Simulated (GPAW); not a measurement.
# SnSe₂: the dielectric function

SnSe₂ in the trigonal space group P3̄m1, with a = 3.811 Å and c = 6.136 Å. The response was computed with LDA in GPAW, in the random-phase approximation with local fields, on a mesh of 24 × 24 × 12 k-points, with Lorentzian lines of 0.20 eV full width, widened afterwards by a Gaussian of 0.26 eV to dampen the ripples of the k-mesh.

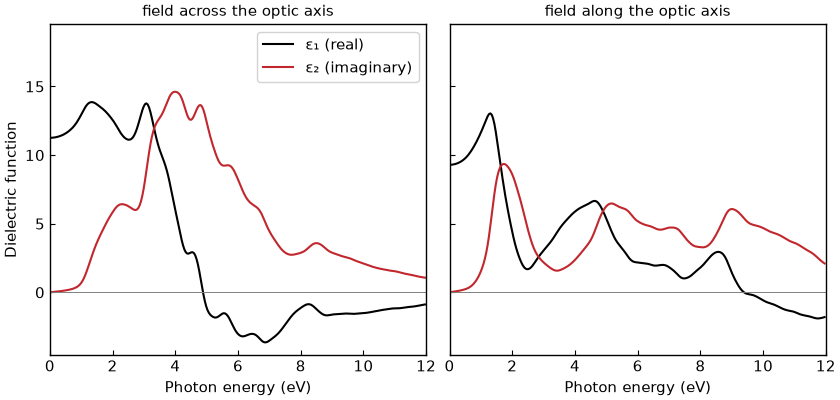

The curve of ε₁ starts from ε∞ = 11.24 with the field across the optic axis, which gives a refractive index of 3.35 for light well below the gap. ε₂ is largest at 4.0 eV, where it reaches 14.6, with a further clear peak at 4.8 eV. ε₁ turns negative at 4.9 eV. With the field along the optic axis, ε₁ starts from 9.27 (an index of 3.04). ε₂ is largest at 1.7 eV, where it reaches 9.36, with further clear peaks at 5.2 and 9.0 eV. ε₁ turns negative at 9.4 eV. The smallest vertical gap on the mesh is 0.88 eV.

Small bumps, above all near the onset, can be left over from the k-mesh. Excitons are missing, so measured absorption is stronger near its onset. The smallest gap of all, 0.55 eV on the mesh, is indirect; the weak absorption that sets in there needs phonons and is missing here. LDA as a rule gives too small gaps, so direct absorption probably starts at a higher energy in the real crystal. Spin–orbit coupling, sizeable for Sn, isn't included.

Wall times in the study that this comes from, which may hold more runs than are used here (GPAW, LDA, SnSe2, 3 atoms, cutoff 450 eV), all on 1 thread of Arm Neoverse V1, shared host:

| run | k-mesh | local-field cutoff | wall time |
| --- | --- | --- | --- |
| SCF | 9×9×4 | – | 18 s |
| states at fixed density | 24×24×12 | – | 21 min |
| dielectric function | 24×24×12 | 100 eV | 3.2 min |

Each time is that of one step. Some steps read the files of earlier runs, which need not all be listed here.
